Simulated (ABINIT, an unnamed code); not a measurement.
# How the form of the self-energy moves the gap of ZnSe (Stilleite)

How much does the gap of ZnSe (Stilleite) depend on the approximation to the self-energy?

Program: ABINIT 10.8.3. Level of theory: PBE and many-body steps on it, plane waves. Results are calculated unless marked as measured.

**Experimental background.**

- Gap 2.695 ± 0.003 eV: excitonic gap from free-exciton PL, not corrected for exciton binding; photoluminescence; 300 K; bulk crystal (Bridgman-grown crystal, polished and etched) (“Alloy Disordering Effects on the Thermal Conductivity and Energy Gap Temperature Dependence of Cd1−xZnxSe Ternary Crystals Grown by the Bridgman Method”, 2023, pmc:10253836).

This is a report of a sequence of runs, with most program output left out.

## (1) Starting point

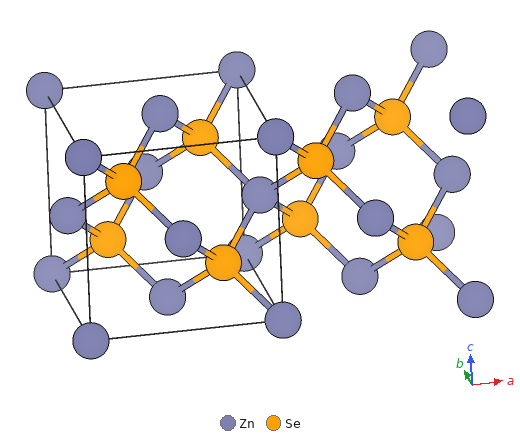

The starting structure, seen slightly off an axis (zinc blue, selenium orange). 2×1×1 cells are drawn. This picture shows the conventional cell, with its axes. Bonds to atoms that aren't drawn are left out. Some periodic images of atoms are drawn too.

The cell and positions come from the Crystallography Open Database and are kept as given unless a step says otherwise.

## (2) Empty states on the mesh, 4×4×4 mesh, 129 bands

This step: ABINIT 10.8.3; DFT, PBE, plane waves, norm-conserving pseudopotentials.

The sums over transitions need many empty states on a uniform mesh; this step solves for them.

File run.abi:

```
acell 3*1.0 Angstrom
rprim 
  -0.000000000000 2.833800000000 2.833800000000
  2.833800000000 -0.000000000000 2.833800000000
  2.833800000000 2.833800000000 0.000000000000
ntypat 2
znucl 30 34
natom 2
typat 1 2
xred 
  0.000000000000 0.000000000000 0.000000000000
  0.250000000000 0.250000000000 0.250000000000
pp_dirpath "pseudos"
pseudos "Zn.upf, Se.upf"
ecut 39
ngkpt 4 4 4
nshiftk 1
shiftk 0 0 0
kptopt 1
chksymbreak 0
irdden 1
istwfk *1
nband 129
prtvol 0
optdriver 6
gwr_task "HDIAGO"
paral_kgb 0
occopt 1
indata_prefix "in"
outdata_prefix "out"
tmpdata_prefix "tmp"
```

Launch:

```console
$ OMP_NUM_THREADS=1 mpirun -n 4 abinit run.abi > log
```

It took 1.8 min on 4 MPI ranks of Arm Neoverse N1, shared host; peak memory 3 GiB; 7.2 min of CPU time.

Numbers from this step:

| Property | Result |
| --- | --- |
| gap | 1.288 eV |
| k of the valence top | 0, 0, 0 |
| k of the conduction bottom | 0, 0, 0 |
| least direct gap | 1.288 eV |
| k points computed | 8 |
| lowest point of the top converged band, above the valence top | 88.1516 eV |

On this mesh the gap is 1.288 eV.

The density comes from a self-consistent run that is not shown.

## (3) Screening, 4×4×4 mesh, 60 bands, screening to 114.3 eV

The RPA dielectric matrix is built and inverted for each q.

This step: RPA screening on PBE, plane waves, norm-conserving pseudopotentials.

Changes to run.abi since step 2:

```diff
@@ -20,10 +20,11 @@
 chksymbreak 0
-irdden 1
 istwfk *1
-nband 129
-prtvol 0
-optdriver 6
-gwr_task "HDIAGO"
-paral_kgb 0
 occopt 1
+irdwfk 1
+optdriver 3
+nband 60
+ecuteps 4.2
+inclvkb 2
+awtr 1
+symchi 1
 indata_prefix "in"
```

Elapsed: 35 s, on 4 MPI ranks; peak memory 0.75 GiB; 2.4 min of CPU time.

Numbers from this step:

```yaml
eps_infinity_with_local_fields_on_this_mesh_along_the_program_s_q_direction: 13.96
the_same_without_local_fields: 14.96
plasma_frequency: 33.02 eV
plane_waves_in_the_screening_matrix: 137
```

Local fields lower ε∞ by 7 %. On a Γ-centred mesh this coarse the value itself is usually too large, while a short band sum pulls it down.

## (4) G0W0, Godby-Needs plasmon pole

The self-energy is evaluated for the states that the input lists, and the levels follow from it, in one-shot runs by the linearised quasiparticle equation.

This step: G0W0 on PBE, plane waves, norm-conserving pseudopotentials.

Changes to run.abi since step 3:

```diff
@@ -23,8 +23,15 @@
 irdwfk 1
-optdriver 3
+optdriver 4
 nband 60
+gwcalctyp 0
+ecutsigx 39
+symsigma 1
+nkptgw 1
+kptgw 
+  0.0000000000 0.0000000000 0.0000000000
+bdgw 
+  16 22
 ecuteps 4.2
-inclvkb 2
-awtr 1
-symchi 1
+irdscr 1
+ppmodel 1
 indata_prefix "in"
```

Wall time 6.3 s (4 MPI ranks); peak memory 0.59 GiB.

This step gave:

```yaml
g0w0_gap_on_the_points_computed: 2.572 eV
starting_gap_on_the_mesh: 1.288 eV
k_of_the_valence_top: 0, 0, 0
k_of_the_conduction_bottom: 0, 0, 0
z_at_the_valence_top: 0.797
z_at_the_conduction_bottom: 0.815
least_direct_g0w0_gap_on_the_computed_points: 2.572 eV
```

The gap on the mesh goes from 1.29 eV to 2.57 eV, a correction of +1.28 eV.

## (5) G0W0, Hybertsen-Louie plasmon pole

Changes to run.abi since step 4:

```diff
@@ -35,3 +35,3 @@
 irdscr 1
-ppmodel 1
+ppmodel 2
 indata_prefix "in"
```

The job ended after 6.3 s (4 MPI ranks; peak memory 0.59 GiB; 25 s of CPU time).

This step gave:

```
G0W0 gap on the points computed              : 2.518 eV
starting gap on the mesh                     : 1.288 eV
k of the valence top                         : 0, 0, 0
k of the conduction bottom                   : 0, 0, 0
Z at the valence top                         : 0.875
Z at the conduction bottom                   : 0.882
least direct G0W0 gap on the computed points : 2.518 eV
```

Against G0W0 in ABINIT (4×4×4 mesh, 60 bands, screening to 114.3 eV, Godby-Needs plasmon pole), the gap moves by −0.054 eV.

## (6) G0W0, von der Linden-Horsch plasmon pole

Changes to run.abi since step 5:

```diff
@@ -35,3 +35,3 @@
 irdscr 1
-ppmodel 2
+ppmodel 3
 indata_prefix "in"
```

It took 5.6 s on 4 MPI ranks; peak memory 0.22 GiB.

Numbers from this step:

- G0W0 gap on the points computed: 2.508 eV
- starting gap on the mesh: 1.288 eV
- k of the valence top: 0, 0, 0
- k of the conduction bottom: 0, 0, 0
- least direct G0W0 gap on the computed points: 2.508 eV

Against G0W0 in ABINIT (4×4×4 mesh, 60 bands, screening to 114.3 eV, Godby-Needs plasmon pole), the gap moves by −0.064 eV.

## (7) One-shot COHSEX

This step: one-shot COHSEX on PBE, plane waves, norm-conserving pseudopotentials.

Changes to run.abi since step 6:

```diff
@@ -25,3 +25,3 @@
 nband 60
-gwcalctyp 0
+gwcalctyp 7
 ecutsigx 39
@@ -35,3 +35,2 @@
 irdscr 1
-ppmodel 3
 indata_prefix "in"
```

Wall time 4.8 s (4 MPI ranks); peak memory 0.22 GiB.

Numbers from this step:

```yaml
quasiparticle_gap_on_the_points_computed: 2.844 eV
starting_gap_on_the_mesh: 1.288 eV
k_of_the_valence_top: 0, 0, 0
k_of_the_conduction_bottom: 0, 0, 0
least_direct_quasiparticle_gap_on_the_computed_points: 2.844 eV
```

Against G0W0 in ABINIT (4×4×4 mesh, 60 bands, screening to 114.3 eV, Godby-Needs plasmon pole), the gap moves by +0.272 eV.

## (8) One-shot Hartree-Fock

This step: one-shot Hartree-Fock on PBE, plane waves, norm-conserving pseudopotentials.

Changes to run.abi since step 7:

```diff
@@ -24,4 +24,4 @@
 optdriver 4
-nband 60
-gwcalctyp 7
+nband 22
+gwcalctyp 5
 ecutsigx 39
@@ -33,4 +33,4 @@
   16 22
-ecuteps 4.2
-irdscr 1
+ixc_sigma 40
+fftgw 31
 indata_prefix "in"
```

Elapsed: 4.5 s, on 4 MPI ranks; peak memory 0.22 GiB; 18 s of CPU time.

This step gave:

```
quasiparticle gap on the points computed              : 8.895 eV
starting gap on the mesh                              : 1.288 eV
k of the valence top                                  : 0, 0, 0
k of the conduction bottom                            : 0, 0, 0
least direct quasiparticle gap on the computed points : 8.895 eV
```

Against G0W0 in ABINIT (4×4×4 mesh, 60 bands, screening to 114.3 eV, Godby-Needs plasmon pole), the gap moves by +6.323 eV.

## (9) The runs together

Times are wall times on 4 MPI ranks of Arm Neoverse N1, shared host, good to a factor of about two. A run's time includes the screening step that it read.

| run | mesh | bands | screening cutoff (eV) | DFT gap (eV) | gap on the mesh (eV) | direct (eV) | ε∞ used | time |
| --- | --- | --- | --- | --- | --- | --- | --- | --- |
| G0W0, Godby-Needs plasmon pole | 4×4×4 | 60 | 114.3 | 1.288 | 2.572 | 2.572 | 13.96 | 42 s |
| G0W0, Hybertsen-Louie plasmon pole | 4×4×4 | 60 | 114.3 | 1.288 | 2.518 | 2.518 | 13.96 | 42 s |
| G0W0, von der Linden-Horsch plasmon pole | 4×4×4 | 60 | 114.3 | 1.288 | 2.508 | 2.508 | 13.96 | 41 s |
| one-shot COHSEX | 4×4×4 | 60 | 114.3 | 1.288 | 2.844 | 2.844 | 13.96 | 40 s |
| one-shot Hartree-Fock | 4×4×4 | - | - | 1.288 | 8.895 | 8.895 | - | 4.5 s |

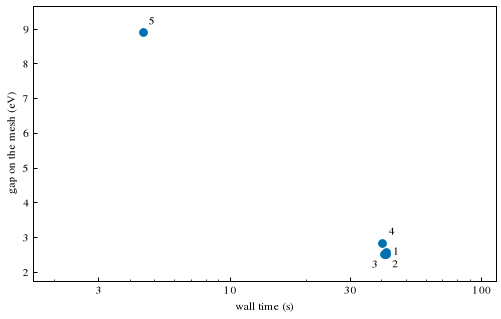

Result against wall time. Points are numbered: 1 G0W0, Godby-Needs plasmon ; 2 G0W0, Hybertsen-Louie plas; 3 G0W0, von der Linden-Horsc; 4 one-shot COHSEX; 5 one-shot Hartree-Fock.

## (10) Results

| Item | Value |
| --- | --- |
| G0W0, Godby-Needs plasmon pole | 2.572 eV |
| G0W0, Hybertsen-Louie plasmon pole | 2.518 eV |
| G0W0, von der Linden-Horsch plasmon pole | 2.508 eV |
| one-shot COHSEX | 2.844 eV |
| one-shot Hartree-Fock | 8.895 eV |
| known limits | not at the basis limit; exchange with frozen shells missing; no spin-orbit coupling; coarse k mesh |

G0W0, Hybertsen-Louie plasmon pole: −0.054 eV against G0W0, Godby-Needs plasmon pole. G0W0, von der Linden-Horsch plasmon pole: −0.064 eV against G0W0, Godby-Needs plasmon pole. One-shot COHSEX: +0.272 eV against G0W0, Godby-Needs plasmon pole. One-shot Hartree-Fock: +6.323 eV against G0W0, Godby-Needs plasmon pole. Bare exchange alone opens the gap to 8.89 eV; against G0W0, correlation takes back 6.32 eV. Static COHSEX lies above G0W0: it lacks the factor Z and overstates the Coulomb hole of the filled states. Against experiment, by G0W0, Godby-Needs plasmon pole: the direct gap of 2.57 eV lies −0.12 eV from the measured 2.695 ± 0.003 eV (exciton, 300 K, 2023). An exciton line or allowed optical edge lies below the quasiparticle gap by the binding energy; a forbidden edge can push the onset above it. These are gaps on the mesh, at modest bands and cutoff. The calculation has static nuclei and no excitons; a measured gap holds zero-point and thermal motion, which mostly lowers it. Bands and cutoff are finite, so the gap is not at the basis limit. The miss can reach some tenths of an eV and take either sign; the mesh is an error of its own. In the G0W0 runs levels were corrected at 1 k point alone, so a gap called «on the mesh» is the least over those, and an edge elsewhere would be missed. The 4×4×4 mesh is coarse for this cell, which bears on the long-range parts of exchange and screening. The norm-conserving file of at least one element keeps a d shell over frozen s and p shells of the same row. Exchange with those shells is missing from the self-energy, an error of 0.3 to 0.9 eV in cases checked, whose sign depends on which edge lies on those atoms. The many-body steps are scalar-relativistic: spin-orbit coupling is not in them.

[Paths, hosts, dates, memory and timing lines, banners, echoed tables and standing remarks are left out of the program output.]

[Logs are printed without paths, hosts, clocks, repeated set-up lines and the standing remarks that a program may print on its own settings, such as how far it seeks lower states.]

[Runs of the session that timed out or met a known fault of the program may be left out.]

[Hosts, paths, dates, database ids (printed as entryN), source tags and the programs' standing remarks are cut or masked in the printed files.]

[G0W0 gaps are taken among the corrected bands and points alone; a level outside them can change the order at an edge.]

[Where the unnamed code stands beside ABINIT at settings called matched, ABINIT's density can come from a denser mesh and the files from another edition; pairs whose starting gaps differed by over 0.03 eV were left out, so agreement reads better than it is.]
